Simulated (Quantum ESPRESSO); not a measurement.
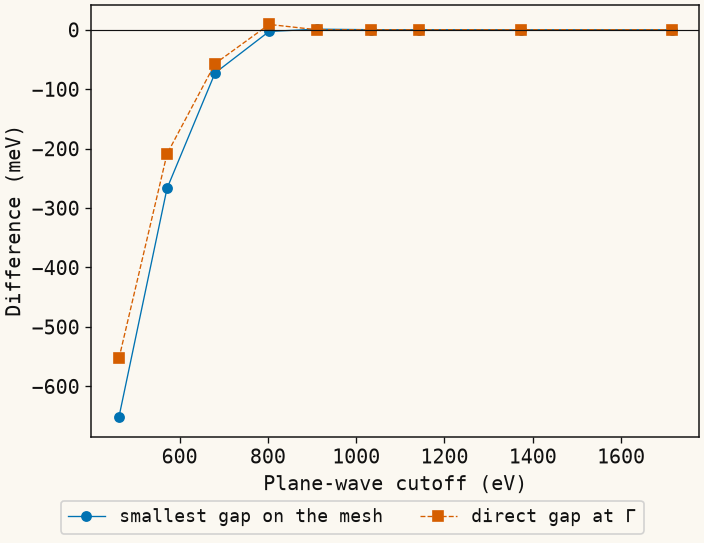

Gaps of fluorite-type RaF2, space group Fm-3m, 3 atoms in the primitive cell (cubic a = 6.368 Å) as the plane-wave cutoff is raised, all else fixed. The plot shows differences from the last run. Method: PBE, unnamed-code NC SR PBE actinides with PseudoDojo, no spin polarisation, no spin-orbit coupling, 7×7×7 k mesh, cold smearing of 0.05 eV (Quantum ESPRESSO).

How well are these gaps converged with the plane-wave cutoff?

Answer. The smallest gap on the mesh starts −652 meV from the last run and stays within 10 meV of it from 802.7 eV on. The direct gap at Γ starts −553 meV from the last run and stays within 10 meV of it from 802.7 eV on.

| plane-wave cutoff | smallest gap on the mesh (eV) | direct gap at Γ (eV) |
| --- | --- | --- |
| 462.6 eV | 5.455 | 5.701 |
| 571.4 eV | 5.840 | 6.045 |
| 680.3 eV | 6.034 | 6.197 |
| 802.7 eV | 6.104 | 6.263 |
| 911.6 eV | 6.108 | 6.254 |
| 1034 eV | 6.107 | 6.254 |
| 1143 eV | 6.107 | 6.254 |
| 1374 eV | 6.107 | 6.254 |
| 1714 eV | 6.107 | 6.254 |

Spin-orbit coupling is left out, which matters for Ra. LDA, GGA and most meta-GGA functionals understate gaps.

Timing: 9 timed runs behind this (PBE single point; inputs of 3 atoms) needed 6.1 to 47 s of wall time each (median 22 s), on 2 MPI ranks of Arm Neoverse V1. Launch command: `OMP_NUM_THREADS=1 mpirun -n 2 pw.x -nk 2 -in pw.in > pw.out`. The hosts were shared, so the times are rough. The version of Quantum ESPRESSO was 7.5.
